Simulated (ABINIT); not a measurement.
## MgF2 (Sellaite): G0W0 with ABINIT, start to end

Wanted: ground state, empty states, screening and self-energy for MgF2 (Sellaite).

Method: PBE and many-body steps on it, plane waves, in ABINIT 10.8.3.

## (1) The starting structure

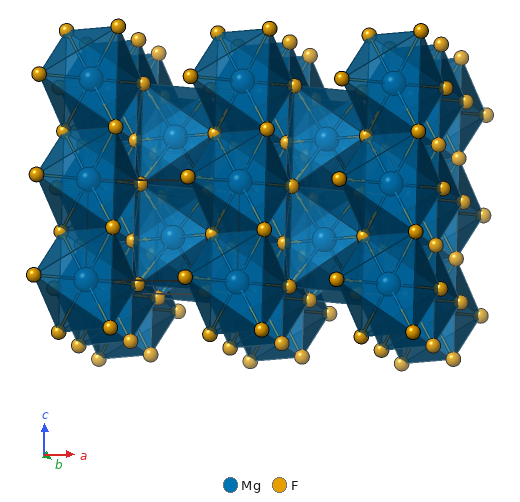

The cell as given, slightly off an axis (magnesium blue, fluorine orange). 2×2×2 cells are drawn. Some periodic images of atoms are drawn too.

The cell and positions come from the Crystallography Open Database and are kept as given unless a step says otherwise.

## (2) Ground state

This step: ABINIT 10.8.3; DFT, PBE, plane waves, norm-conserving pseudopotentials.

The ground-state density comes first.

The input, run.abi:

```
acell 3*1.0 Angstrom
rprim 
  4.625000000000 0.000000000000 0.000000000000
  0.000000000000 4.625000000000 0.000000000000
  0.000000000000 0.000000000000 3.052000000000
ntypat 2
znucl 12 9
natom 6
typat 1 1 2 2 2 2
xred 
  0.000000000000 0.000000000000 0.000000000000
  0.500000000000 0.500000000000 0.500000000000
  0.303000000000 0.303000000000 0.000000000000
  0.197000000000 0.803000000000 0.500000000000
  0.697000000000 0.697000000000 0.000000000000
  0.803000000000 0.197000000000 0.500000000000
pp_dirpath "pseudos"
pseudos "Mg.upf, F.upf"
ecut 38
ngkpt 4 4 6
nshiftk 1
shiftk 0 0 0
kptopt 1
chksymbreak 0
nband 31
occopt 1
tolvrs 1e-10
nstep 60
prtwf 0
optforces 0
optstress 0
indata_prefix "in"
outdata_prefix "out"
tmpdata_prefix "tmp"
```

The run is started by

```
$ OMP_NUM_THREADS=1 mpirun -n 4 abinit run.abi > log
```

Numbers of over 12 decimals in the logs are rounded to 6 here.

The program printed:

```text
.Version 10.8.3 of ABINIT. v10.8.2 released Aug 2026.

 Symmetries : space group P4_2/m n m (#136); Bravais tP (primitive tetrag.)
================================================================================
 Values of the parameters that define the memory need of the present run
     intxc =       0    ionmov =       0      iscf =       7    lmnmax =       5
     lnmax =       5     mgfft =      50  mpssoang =       3    mqgrid =    3001
     natom =       6  nloc_mem =       1    nspden =       1   nspinor =       1
    nsppol =       1      nsym =      16    n1xccc =    2501    ntypat =       2
    occopt =       1   xclevel =       2
-    mband =          31        mffmem =           1         mkmem =           6
       mpw =        4972          nfft =       90000          nkpt =          24
================================================================================
  Rough estimation (10% accuracy) of disk space for files :
================================================================================

--------------------------------------------------------------------------------
------------- Echo of variables that govern the present computation ------------
--------------------------------------------------------------------------------
 -outvars: echo values of preprocessed input variables --------
            acell      1.8897261259E+00  1.8897261259E+00  1.8897261259E+00 Bohr

      chksymbreak           0
             ecut      3.80000000E+01 Hartree
-          fftalg         312

              ixc     -101130
              kpt      0.00000000E+00  0.00000000E+00  0.00000000E+00
                       2.50000000E-01  0.00000000E+00  0.00000000E+00
                       5.00000000E-01  0.00000000E+00  0.00000000E+00
                       2.50000000E-01  2.50000000E-01  0.00000000E+00
                       5.00000000E-01  2.50000000E-01  0.00000000E+00
                       5.00000000E-01  5.00000000E-01  0.00000000E+00
                       0.00000000E+00  0.00000000E+00  1.66666667E-01
                       2.50000000E-01  0.00000000E+00  1.66666667E-01
                       5.00000000E-01  0.00000000E+00  1.66666667E-01
   [... 13 further rows ...]
                       5.00000000E-01  2.50000000E-01  5.00000000E-01
                       5.00000000E-01  5.00000000E-01  5.00000000E-01
         kptrlatt        4    0    0      0    4    0      0    0    6
          kptrlen      3.46046648E+01
P           mkmem           6
            natom           6
            nband          31
            ngfft          50      50      36
             nkpt          24
            nstep          60
             nsym          16
           ntypat           2
              occ      2.000000  2.000000  2.000000  2.000000  2.000000  2.000000
                       2.000000  2.000000  2.000000  2.000000  2.000000  2.000000
                       2.000000  2.000000  2.000000  2.000000  2.000000  2.000000
                       2.000000  2.000000  2.000000  2.000000  2.000000  2.000000
                       0.000000  0.000000  0.000000  0.000000  0.000000  0.000000
                       0.000000
        optforces           0
        optstress           0
            prtwf           0
            rprim      4.6250000000E+00  0.0000000000E+00  0.0000000000E+00
[...]
spgroup         136

           tolvrs      1.00000000E-10

             xred      0.0000000000E+00  0.0000000000E+00  0.0000000000E+00
[...]
znucl       12.00000    9.00000

================================================================================

 chkinp: Checking input parameters for consistency.

================================================================================
== DATASET  1 ==================================================================
-   mpi_nproc: 4, omp_nthreads: 1 (-1 if OMP is not activated)

--- !DatasetInfo
iteration_state: {dtset: 1, }
dimensions: {natom: 6, nkpt: 24, mband: 31, nsppol: 1, nspinor: 1, nspden: 1, mpw: 4972, }
cutoff_energies: {ecut:  38.0, pawecutdg:  -1.0, }
electrons: {nelect:   4.80000000E+01, charge:   0.00000000E+00, occopt:   1.00000000E+00, tsmear:   1.00000000E-02, }

 Real(R)+Recip(G) space primitive vectors, cartesian coordinates (Bohr,Bohr^-1):
 R(1)=  8.7399833  0.0000000  0.0000000  G(1)=  0.1144167  0.0000000  0.0000000
 R(2)=  0.0000000  8.7399833  0.0000000  G(2)=  0.0000000  0.1144167  0.0000000
 R(3)=  0.0000000  0.0000000  5.7674441  G(3)=  0.0000000  0.0000000  0.1733870
 Unit cell volume ucvol=  4.4055954E+02 bohr^3
 Angles (23,13,12)=  9.00000000E+01  9.00000000E+01  9.00000000E+01 degrees

 getcut: wavevector=  0.0000  0.0000  0.0000  ngfft=  50  50  36
         ecut(hartree)=     38.000   => boxcut(ratio)=   2.06159

--- Pseudopotential description ------------------------------------------------
- Mg Generated using ONCVPSP code by D. R. Hamann
- 12.00000  10.00000  171031                  znucl, zion, pspdat
12 -101130 1 -1 1510                          pspcod,pspxc,lmax,lloc,mmax
     nproj     2     2     0
  pspatm : epsatm=    9.22893308
         --- l  ekb(1:nproj) -->
[...]
pspatm: atomic psp has been read  and splines computed

- F Generated using ONCVPSP code by D. R. Hamann
-  9.00000   7.00000  171031                  znucl, zion, pspdat
12 -101130 2 -1 832                           pspcod,pspxc,lmax,lloc,mmax
     nproj     2     2     1
  pspatm : epsatm=    4.87625608
         --- l  ekb(1:nproj) -->
[...]
2   -2.441503
 pspatm: atomic psp has been read  and splines computed

   1.82221874E+03                                ecore*ucvol(ha*bohr**3)
--------------------------------------------------------------------------------

_setup2: Arith. and geom. avg. npw (full set) are    4929.677    4929.657

================================================================================

--- !BeginCycle
iteration_state: {dtset: 1, }
solver: {iscf: 7, nstep: 60, nline: 4, wfoptalg: 0, }
tolerances: {tolvrs: 1.00E-10, }

     iter   Etot(hartree)      deltaE(h)  residm     vres2
 ETOT  1  -217.60160532008    -2.176E+02 1.137E-01 4.162E+02
 ETOT  2  -217.70383413591    -1.022E-01 1.231E-02 3.175E+02
 ETOT  3  -217.84570715021    -1.419E-01 9.310E-03 5.430E+00
 ETOT  4  -217.84778718078    -2.080E-03 8.908E-04 5.796E-02
 ETOT  5  -217.84779632423    -9.143E-06 4.975E-04 6.472E-03
 ETOT  6  -217.84779712932    -8.051E-07 8.009E-04 2.284E-04
 ETOT  7  -217.84779715915    -2.983E-08 2.271E-04 1.622E-05
 ETOT  8  -217.84779716270    -3.549E-09 3.112E-04 4.313E-07
 ETOT  9  -217.84779716271    -1.063E-11 7.034E-05 2.722E-09
 ETOT 10  -217.84779716271     6.935E-12 8.884E-05 1.912E-10
 ETOT 11  -217.84779716273    -2.206E-11 1.872E-05 3.869E-12

 At SCF step   11       vres2   =  3.87E-12 < tolvrs=  1.00E-10 =>converged.

--- !ResultsGS
iteration_state: {dtset: 1, }
comment   : Summary of ground state results
lattice_vectors:
- [  8.7399833,   0.0000000,   0.0000000, ]
- [  0.0000000,   8.7399833,   0.0000000, ]
- [  0.0000000,   0.0000000,   5.7674441, ]
lattice_lengths: [   8.73998,    8.73998,    5.76744, ]
lattice_angles: [ 90.000,  90.000,  90.000, ] # degrees, (23, 13, 12)
lattice_volume:   4.4055954E+02
convergence: {deltae: -2.206E-11, res2:  3.869E-12, residm:  1.872E-05, diffor:  0.000E+00, }
etotal    :  -2.17847797E+02
entropy   :   0.00000000E+00
fermie    :   2.49386954E-03
cartesian_stress_tensor: null
pressure_GPa: null
xred      :
- [  0.0000E+00,   0.0000E+00,   0.0000E+00, Mg]
- [  5.0000E-01,   5.0000E-01,   5.0000E-01, Mg]
- [  3.0300E-01,   3.0300E-01,   0.0000E+00,  F]
- [  1.9700E-01,   8.0300E-01,   5.0000E-01,  F]
- [  6.9700E-01,   6.9700E-01,   0.0000E+00,  F]
- [  8.0300E-01,   1.9700E-01,   5.0000E-01,  F]
cartesian_forces: null
force_length_stats: {min: null, max: null, mean: null, }

 Integrated electronic density in atomic spheres:
 ------------------------------------------------
 Atom  Sphere_radius  Integrated_density
[...]
================================================================================

 ----iterations are completed or convergence reached----

 Mean square residual over all n,k,spin=   52.885E-09; max=  18.720E-06
 reduced coordinates (array xred) for    6 atoms
[...]
0.500000000000      0.500000000000      0.500000000000
       0.303000000000      0.303000000000      0.000000000000
       0.197000000000      0.803000000000      0.500000000000
       0.697000000000      0.697000000000      0.000000000000
       0.803000000000      0.197000000000      0.500000000000
 rms dE/dt=  0.0000E+00; max dE/dt=  0.0000E+00; dE/dt below (all hartree)
    1       0.000000000000      0.000000000000      0.000000000000
    2       0.000000000000      0.000000000000      0.000000000000
    3       0.000000000000      0.000000000000      0.000000000000
    4       0.000000000000      0.000000000000      0.000000000000
    5       0.000000000000      0.000000000000      0.000000000000
    6       0.000000000000      0.000000000000      0.000000000000

 cartesian coordinates (angstrom) at end:
    1      0.000000     0.000000     0.000000
    2      2.312500     2.312500     1.526000
    3      1.401375     1.401375     0.000000
    4      0.911125     3.713875     1.526000
    5      3.223625     3.223625     0.000000
    6      3.713875     0.911125     1.526000
 length scales=  1.889726125908  1.889726125908  1.889726125908 bohr
              =  1.000000000000  1.000000000000  1.000000000000 angstroms
 prteigrs : about to open file out_EIG
 Fermi (or HOMO) energy (hartree) =   0.00249   Average Vxc (hartree)=  -0.36469
 Eigenvalues (hartree) for nkpt=  24  k points:
 kpt#   1, nband= 31, wtk=  0.01042, kpt=  0.0000  0.0000  0.0000 (reduced coord)
  -2.60284   -2.60280   -1.38260   -1.38260   -1.38153   -1.38153   -1.38141   -1.38130
  -0.75687   -0.72649   -0.72649   -0.72411   -0.14666   -0.08852   -0.07403   -0.07403
  -0.06725   -0.06618   -0.04252   -0.04252   -0.02461   -0.00954   -0.00954    0.00249
   0.26531    0.45470    0.45470    0.51035    0.53508    0.58463    0.59402
 prteigrs : prtvol=0 or 1, do not print more k-points.

--- !EnergyTerms
iteration_state     : {dtset: 1, }
comment             : Components of total free energy in Hartree
kinetic             :  1.33332188904123E+02
hartree             :  7.02615906875514E+01
xc                  : -3.83111410592943E+01
Ewald energy        : -1.24931702858674E+02
psp_core            :  4.13614641667689E+00
local_psp           : -2.15603532179731E+02
non_local_psp       : -4.67313470733817E+01
total_energy        : -2.17847797162729E+02
total_energy_eV     : -5.92794055143114E+03
band_energy         : -3.42784362078900E+01

== END DATASET(S) ==============================================================
================================================================================

 -outvars: echo values of variables after computation  --------
           etotal     -2.1784779716E+02
            nband          31
             nkpt          24
          spgroup         136
 [... the other variables as echoed above ...]

 Calculation completed.
```

The job ended after 60 s (4 MPI ranks of Intel Xeon Platinum 8259CL at 2.50GHz (Skylake/Cascade Lake), shared host; peak memory 0.39 GiB; 4 min of CPU time).

This step gave:

* total energy: -5927.9406 eV
* gap: 7.152 eV
* k of the valence top: 0, 0, 0
* k of the conduction bottom: 0, 0, 0
* least direct gap: 7.152 eV

The gap is direct, at Γ.

(Part 1 of 3 ends here.)

[Paths, hosts, dates, memory and timing lines, banners, echoed tables and standing remarks are left out of the program output.]

[Logs are printed without paths, hosts, clocks, repeated set-up lines and the standing remarks that a program may print on its own settings, such as how far it seeks lower states.]

[Runs of the session that timed out or met a known fault of the program may be left out.]

[Hosts, paths, dates, database ids (printed as entryN), source tags and the programs' standing remarks are cut or masked in the printed files.]

[G0W0 gaps are taken among the corrected bands and points alone; a level outside them can change the order at an edge.]

[Where the unnamed code stands beside ABINIT at settings called matched, ABINIT's density can come from a denser mesh and the files from another edition; pairs whose starting gaps differed by over 0.03 eV were left out, so agreement reads better than it is.]
